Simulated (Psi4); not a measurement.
# CH2Cl2 (dichloromethane): a chain of runs

Wanted: a structure relaxation (wB97X-D/cc-pVDZ), then vibrational wavenumbers, then a single-point energy (MP2/def2-TZVPP), then the vertical excitations (TDA-wB97X-D/cc-pVDZ) of CH2Cl2 (dichloromethane). 

Program for the calculation: Psi4 1.11.

**What was measured.**

From NIST CCCBDB, for the gas: dipole moment 1.6 D.

How close the calculation comes is told below.

**1. Starting point**

The species is CH2Cl2 (5 atoms), meant as a singlet with charge 0. As SMILES, `ClCCl`. All atoms were displaced at random from a relaxed shape. The run starts from this shape.

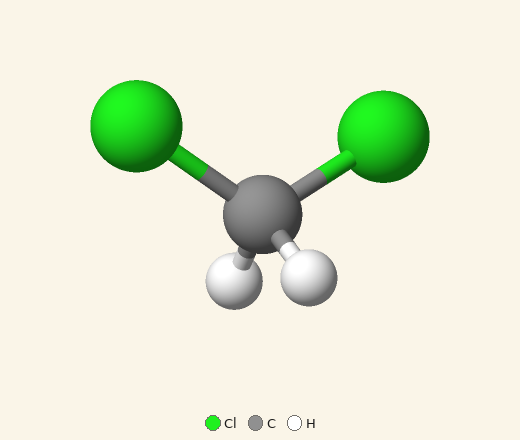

Viewed from a chosen angle; chlorine green, carbon grey, hydrogen white.

**2. A structure relaxation at wB97X-D/cc-pVDZ (density fitting) (run 1)**

Input file calc.dat:

```
memory 1600 mb

molecule {
  0 1
  Cl
  C 1 R2
  Cl 2 R3 1 A3
  H 2 R4 3 A4 1 D4
  H 2 R5 4 A5 1 D5

  R2 = 1.70854
  R3 = 1.705518
  A3 = 117.68816
  R4 = 1.062082
  A4 = 110.89464
  D4 = -116.56362
  R5 = 1.123172
  A5 = 101.49626
  D5 = -109.33385
  symmetry c1
}

set globals {
  basis cc-pVDZ
  geom_maxiter 60
}

E = optimize("wb97x-d")
```

Command:

```bash
$ psi4 -n 1 calc.dat calc.out
```

calc.out:

```text
[...]
  Running in c1 symmetry.
[...]
  Nuclear repulsion =  137.356296943825924
[...]
  Multiplicity = 1
[...]
  Nalpha       = 21
  Nbeta        = 21
[...]
    Number of basis functions: 60
[...]
   @DF-RKS iter   1:  -959.65949897995745    1.33636e-02   3.24451e-03 ADIIS/DIIS
[...]
   @DF-RKS iter   7:  -959.69424991042251   -3.18323e-12   5.35133e-09 DIIS
[...]
  @DF-RKS Final Energy:  -959.69424991042251
   => Energetics <=
    Nuclear Repulsion Energy =            133.5241954662968737
    One-Electron Energy =               -1589.0647416318313390
    Two-Electron Energy =                 541.3820780520302378
    DFT Exchange-Correlation Energy =     -45.5352458697802618
    Empirical Dispersion Energy =          -0.0005359271379390
    VV10 Nonlocal Energy =                  0.0000000000000000
    Total Energy =                       -959.6942499104225135
[...]
  -Total Gradient:
     Atom            X                  Y                   Z
    ------   -----------------  -----------------  -----------------
       1        0.000031970951    -0.000155372817    -0.000140799160
       2       -0.000121631722    -0.000149062544     0.000006162076
       3        0.000017204480    -0.000191612637    -0.000113389437
       4        0.000074544767    -0.000156588924    -0.000161225893
       5       -0.000000432864    -0.000165041529    -0.000136865963
[...]
```

On the terminal:

```text
Optimizer: Optimization complete!
```

It took 42 s on 1 thread of Intel Xeon at 2.60GHz (Ice Lake), shared host; peak memory 0.52 GiB.

Step by step:

```tsv
step	energy from the first frame kept (eV)	largest force (eV/Å)
0	0.0000	2.9624
1	-0.2387	1.6547
2	-0.2936	0.8606
3	-0.3087	0.4417
4	-0.3126	0.2243
5	-0.3134	0.0996
6	-0.3136	0.0386
7	-0.3136	0.0122
```

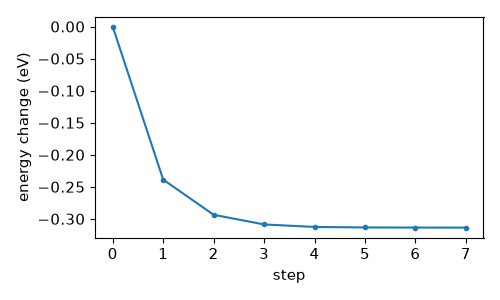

Energy along the run.

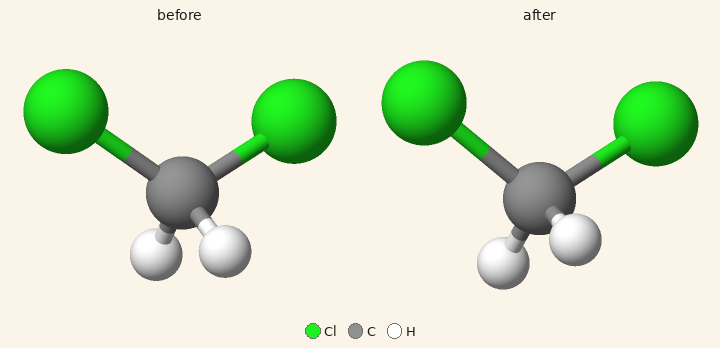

Before and after, at one scale.

After the run. Bond lengths: Cl1–C2 1.781 Å, C2–Cl3 1.780 Å, C2–H4 1.094 Å, C2–H5 1.094 Å. Angles: Cl1–C2–Cl3 112.8°, Cl1–C2–H4 108.0°, Cl1–C2–H5 108.1°, Cl3–C2–H4 108.1°, Cl3–C2–H5 108.1°, H4–C2–H5 111.8°.

**3. The harmonic vibrations at wB97X-D/cc-pVDZ (density fitting) (run 2)**

Input file ch2cl2.inp:

```
memory 1.6 GB

molecule mol {
  0 1
  Cl
  C 1 R2
  Cl 2 R3 1 A3
  H 2 R4 3 A4 1 D4
  H 2 R5 4 A5 1 D5

  R2 = 1.780557
  R3 = 1.780372
  A3 = 112.81692
  R4 = 1.094147
  A4 = 108.07601
  D4 = -119.37527
  R5 = 1.094058
  A5 = 111.81432
  D5 = -118.7912
  units angstrom
}

set {
  basis                      cc-pVDZ
  reference                  rks
  t                          298.15
  rotational_symmetry_number 2
}

e, wfn = frequency('wb97x-d', return_wfn=True)
```

Command:

```bash
$ psi4 ch2cl2.inp ch2cl2.out -n 1
```

ch2cl2.out:

```text
[...]
  Running in c1 symmetry.
[...]
  Nuclear repulsion =  133.524193153099958
[...]
  Multiplicity = 1
[...]
  Nalpha       = 21
  Nbeta        = 21
[...]
    Number of basis functions: 60
[...]
   @DF-RKS iter   1:  -959.67292240986467   -2.06792e-01   3.08599e-03 ADIIS/DIIS
[...]
   @DF-RKS iter  10:  -959.69424905535038   -1.75078e-11   7.53398e-09 DIIS
[...]
  @DF-RKS Final Energy:  -959.69424905535038
   => Energetics <=
    Nuclear Repulsion Energy =            133.5241916328303375
    One-Electron Energy =               -1589.0647321198639474
    Two-Electron Energy =                 541.3820728352058040
    DFT Exchange-Correlation Energy =     -45.5352454749307753
    Empirical Dispersion Energy =          -0.0005359285917694
    VV10 Nonlocal Energy =                  0.0000000000000000
    Total Energy =                       -959.6942490553503831
[...]
  -Total Gradient:
     Atom            X                  Y                   Z
    ------   -----------------  -----------------  -----------------
       1       -0.000098492563    -0.000155218827    -0.000140398546
       2       -0.000651786832    -0.000148626415     0.000005262605
       3        0.000070655684    -0.000191704769    -0.000113291030
       4        0.000375816725    -0.000035401447     0.000106159850
       5        0.000301271586    -0.000286733540    -0.000403798773
[...]
  ==> Harmonic Vibrational Analysis <==
[...]
  Freq [cm^-1]                 287.7476            727.3342            774.2553
[...]
  IR activ [km/mol]             0.5825             15.3637             147.6349
[...]
  Freq [cm^-1]                 912.8313           1184.7634           1294.7236
[...]
  IR activ [km/mol]             1.5609              0.0002             40.9205
[...]
  Freq [cm^-1]                1452.4679           3134.5235           3226.3998
[...]
```

On the terminal:

```text
Warning: used thermodynamics relations inappropriate for low-frequency modes: ['287.7476']
```

Run time: 2.2 min. Hardware: 1 thread of Intel Xeon at 2.60GHz (Ice Lake), shared host; peak memory 0.53 GiB.

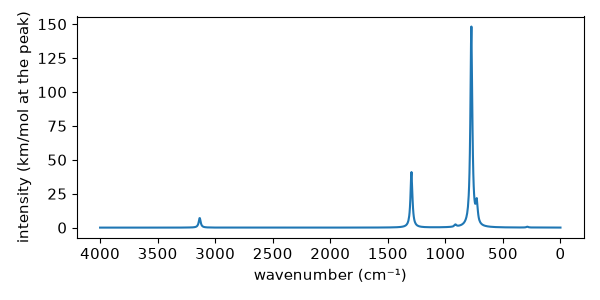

Harmonic infrared spectrum, unscaled, lines broadened by 10 cm⁻¹.

**4. The energy at MP2/def2-TZVPP (density fitting, density fitting for correlation) (run 3)**

Input file ch2cl2.inp:

```
memory 1600 mb

molecule system {
  0 1
  Cl
  C 1 1.780557
  Cl 2 1.780372 1 112.81692
  H 2 1.094147 3 108.07601 1 -119.37527
  H 2 1.094058 4 111.81432 1 -118.7912
}

set {
  basis           def2-TZVPP
  num_frozen_docc 11
}

energy_value = energy('mp2')
```

Command:

```bash
$ psi4 ch2cl2.inp ch2cl2.out -n 1
```

ch2cl2.out:

```text
[...]
  Running in c1 symmetry.
[...]
  Nuclear repulsion =  133.524193153099958
[...]
  Multiplicity = 1
[...]
  Nalpha       = 21
  Nbeta        = 21
[...]
    Number of basis functions: 143
[...]
   @DF-RHF iter   1:  -958.03215305075264   -2.70810e-01   1.75810e-03 ADIIS/DIIS
[...]
   @DF-RHF iter  11:  -958.06259179011772   -7.27596e-12   3.61177e-09 DIIS
[...]
  @DF-RHF Final Energy:  -958.06259179011772
   => Energetics <=
    Nuclear Repulsion Energy =            133.5241931530999580
    One-Electron Energy =               -1588.5550062590841662
    Two-Electron Energy =                 496.9682213158665149
    Total Energy =                       -958.0625917901177218
[...]
 Multipole Moments:
 ------------------------------------------------------------------------------------
     Multipole            Electronic (a.u.)      Nuclear  (a.u.)        Total (a.u.)
 ------------------------------------------------------------------------------------
 L = 1.  Multiply by 2.5417464519 to convert [e a0] to [Debye]
 Dipole X            :         -0.0005395            0.0006570            0.0001175
 Dipole Y            :         -1.8786276            2.4901024            0.6114749
 Dipole Z            :         -1.2466279            1.6532014            0.4065736
 Magnitude           :                                                    0.7343048
[...]
```

Wall time 2.8 s (1 thread of Intel Xeon at 2.60GHz (Ice Lake), shared host); peak memory 0.27 GiB.

**5. The excited states at TDA-wB97X-D/cc-pVDZ (density fitting, save jk yes) (run 4)**

Input file ch2cl2.inp:

```
memory 1600 MB

molecule {
  Cl     2.89388501    -0.77952525     0.61464665
  C     -0.34808755    -0.04800849     0.08915350
  Cl    -0.77705538     2.52985573    -2.02978318
  H     -1.25450036    -1.71360743    -0.73505622
  H     -1.19193908     0.46629559     1.90514818
  units bohr
}

set {
  basis     cc-pVDZ
  reference rks
  save_jk   true
}

from psi4.driver.procrouting.response.scf_response import tdscf_excitations
e, wfn = energy('wb97x-d', return_wfn=True)
states = tdscf_excitations(wfn, states=6, tda=True)
print_variables()
```

Command:

```bash
$ psi4 -i ch2cl2.inp -o ch2cl2.out -n 1
```

ch2cl2.out:

```text
[...]
  Running in c1 symmetry.
[...]
  Nuclear repulsion =  133.524194202179388
[...]
  Multiplicity = 1
[...]
  Nalpha       = 21
  Nbeta        = 21
[...]
    Number of basis functions: 60
[...]
   @DF-RKS iter   1:  -959.67292240886434   -2.06792e-01   3.08599e-03 ADIIS/DIIS
[...]
   @DF-RKS iter   8:  -959.69424991017570   -4.77371e-09   1.91336e-07 DIIS
[...]
  @DF-RKS Final Energy:  -959.69424991017570
   => Energetics <=
    Nuclear Repulsion Energy =            133.5241942021793875
    One-Electron Energy =               -1589.0647282927236574
    Two-Electron Energy =                 541.3820648220903422
    DFT Exchange-Correlation Energy =     -45.5352447145714336
    Empirical Dispersion Energy =          -0.0005359271502975
    VV10 Nonlocal Energy =                  0.0000000000000000
    Total Energy =                       -959.6942499101756994
[...]
 Multipole Moments:
 ------------------------------------------------------------------------------------
     Multipole            Electronic (a.u.)      Nuclear  (a.u.)        Total (a.u.)
 ------------------------------------------------------------------------------------
 L = 1.  Multiply by 2.5417464519 to convert [e a0] to [Debye]
 Dipole X            :          1.7283543           -2.2578143           -0.5294600
 Dipole Y            :          1.1358596           -1.4831761           -0.3473165
 Dipole Z            :         -0.9795378            1.2791197            0.2995819
 Magnitude           :                                                    0.7005041
[...]
                                    Excitation Energy         Total Energy        Oscillator Strength             Rotatory Strength
[...]
Excited State    1 (1 A):   0.26392 au   172.64 nm f = 0.0000
[...]
Excited State    3 (1 A):   0.28330 au   160.83 nm f = 0.0000
[...]
```

Run time: 13 s. Hardware: 1 thread of Intel Xeon at 2.60GHz (Ice Lake), shared host; peak memory 0.44 GiB.

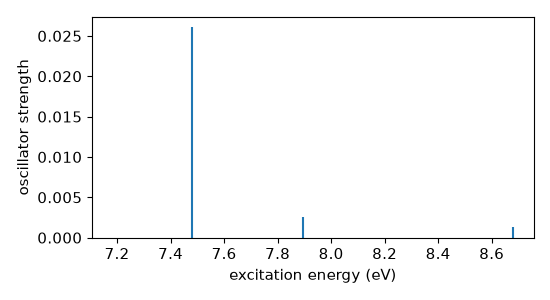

Vertical excitations as sticks.

The roots found:

```tsv
excited state	energy (eV)	strength	label
1	7.182	0.0000	A 1
2	7.481	0.0261	A 1
3	7.709	0.0000	A 1
4	7.895	0.0026	A 1
5	8.532	0.0000	A 1
6	8.681	0.0013	A 1
```

**6. What came out**

| quantity | value |
| --- | --- |
| run 1, wB97X-D/cc-pVDZ: total energy at the end | -959.69425 Eh |
| run 1, wB97X-D/cc-pVDZ: dipole moment | 1.78 D |
| run 1, wB97X-D/cc-pVDZ: HOMO energy | -10.57 eV |
| run 1, wB97X-D/cc-pVDZ: LUMO energy | 1.89 eV |
| run 1, wB97X-D/cc-pVDZ: HOMO–LUMO gap | 12.46 eV |
| run 1, wB97X-D/cc-pVDZ: dispersion energy | -1.41 kJ/mol |
| run 2, wB97X-D/cc-pVDZ: lowest harmonic wavenumber | 288 cm⁻¹ |
| run 2, wB97X-D/cc-pVDZ: highest harmonic wavenumber | 3226 cm⁻¹ |
| run 2, wB97X-D/cc-pVDZ: zero-point energy | 77.7 kJ/mol |
| run 2, wB97X-D/cc-pVDZ: ideal-gas entropy at 298.15 K (symmetry number 2 as used) | 64.5 cal/(mol K) |
| run 3, MP2/def2-TZVPP: total energy | -958.61653 Eh |
| run 3, MP2/def2-TZVPP: HOMO energy (Hartree–Fock orbitals) | -12.11 eV |
| run 3, MP2/def2-TZVPP: LUMO energy (Hartree–Fock orbitals) | 3.59 eV |
| run 3, MP2/def2-TZVPP: HOMO–LUMO gap (Hartree–Fock orbitals) | 15.71 eV |
| run 3, MP2/def2-TZVPP: correlation energy (11 core orbitals frozen) | -553.9 mEh |
| run 4, TDA-wB97X-D/cc-pVDZ: ground-state or mean-field energy | -959.69425 Eh |
| run 4, TDA-wB97X-D/cc-pVDZ: dipole moment (wB97X-D Kohn–Sham density) | 1.78 D |
| run 4, TDA-wB97X-D/cc-pVDZ: HOMO energy (wB97X-D Kohn–Sham orbitals) | -10.57 eV |
| run 4, TDA-wB97X-D/cc-pVDZ: LUMO energy (wB97X-D Kohn–Sham orbitals) | 1.89 eV |
| run 4, TDA-wB97X-D/cc-pVDZ: HOMO–LUMO gap (wB97X-D Kohn–Sham orbitals) | 12.46 eV |
| run 4, TDA-wB97X-D/cc-pVDZ: dispersion energy | -1.41 kJ/mol |
| run 4, TDA-wB97X-D/cc-pVDZ: lowest excitation energy | 7.18 eV |

What this shows: The optimisation (run 1, wB97X-D/cc-pVDZ) took 8 steps and changed the energy by -0.314 eV. All 9 modes (run 2, wB97X-D/cc-pVDZ) are real, so the shape is a minimum at this level. At wB97X-D/cc-pVDZ: Experiment gives 1.60 D for the dipole moment (NIST CCCBDB), so the computed value is 0.18 D (11 %) too high. The brightest of the 6 transitions from the ground state lies at 7.48 eV (166 nm, f = 0.026); the lowest, at 7.18 eV, has f = 0.000. The basis has no diffuse functions, so Rydberg states are missing or pushed up, and the true lowest state may lie lower.
